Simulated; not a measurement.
**Single-point calculation of AlN2H5**

AlN2H5, computed with RKS r2SCAN-D4/def2-TZVPP.

The geometry comes from this level: PBE0-D4/def2-TZVP.

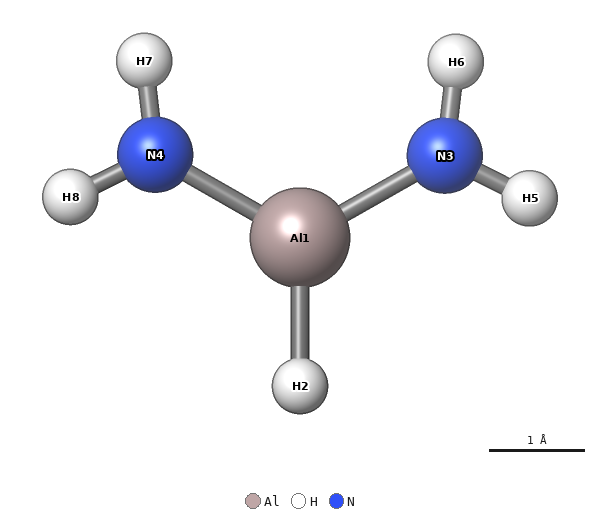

Fig. 1: The structure (ball-and-stick view, seen on its broad side; atoms are numbered from 1 in the order of the input). Sticks mark near contacts.

## Results in brief

- outcome: converged
- total energy: −9659.6003 eV
- mean-field energy: −9659.5745 eV
- dispersion energy: −0.0257 eV
- SCF solution under orbital rotations: stable
- hardware: 4 threads of AMD EPYC, 180 GiB of memory available, shared host
- wall time: 4.6 s (CPU time 12 s)
- peak memory: 0.53 GiB

## Input file
```yaml
crystal:
  periodic: [false, false, false]
  atoms:
    - {symbol: Al, position_ang: [-0.123714, 0.502559, 1.229232]}
    - {symbol: H, position_ang: [1.176721, -0.091371, 1.901869]}
    - {symbol: N, position_ang: [-0.057776, 2.077482, 0.425964]}
    - {symbol: N, position_ang: [-1.637812, -0.410971, 1.283441]}
    - {symbol: H, position_ang: [0.777450, 2.636296, 0.367342]}
    - {symbol: H, position_ang: [-0.820753, 2.547516, -0.032095]}
    - {symbol: H, position_ang: [-2.520470, -0.129422, 0.890337]}
    - {symbol: H, position_ang: [-1.728228, -1.309995, 1.727167]}
basis:
  gaussian: {orbitals: def2-TZVPP}
hamiltonian: {xc: r2scan, dispersion: d4}
```

Launched with:
```bash
dft run in.yaml --threads 4 --pin off --events-out ev --progress --plain --max-ram 9574MiB
```

## Output
```
Functional definition: r2SCAN
  name "r2SCAN"
  cite "Furness, Kaplan, Ning, Perdew & Sun, J. Phys. Chem. Lett. 11, 8208 (2020) doi:10.1021/acs.jpclett.0c02405"
  cite "Furness, Kaplan, Ning, Perdew & Sun, J. Phys. Chem. Lett. 11, 9248 (2020) doi:10.1021/acs.jpclett.0c03077"
  parent r2scan
  parameter k0 = 0.174
  parameter k1 = 0.065
  parameter a1 = 4.9479
  exchange = r2scan_x(k0 = k0, k1 = k1, a1 = a1)
  correlation = r2scan_c
874 factors; their error is unknown
mean field evaluation 1: about -9642.5899 eV, gradient 9.6e1 eV
mean field evaluation 2: about -9604.0550 eV, gradient 1.5e2 eV
mean field evaluation 4: about -9659.5444 eV, gradient 3.6e0 eV
mean field evaluation 8: about -9659.5827 eV, gradient 3.2e-2 eV
mean field evaluation 16: about -9659.5745 eV, gradient 2.8e-5 eV
mean field -9659.57450307 eV, -354.9828154932 hartree, gradient 2.8e-5 eV, S^2 0.000000; 0 other end points of the search recorded, 0 dependent functions left out
reference -9659.57451554 eV, -354.9828159514 hartree; 16, 16 occupied and 158, 158 virtual orbitals, 874 factors
Total energy: -9659.60025824 eV, -354.9837619781 hartree
```
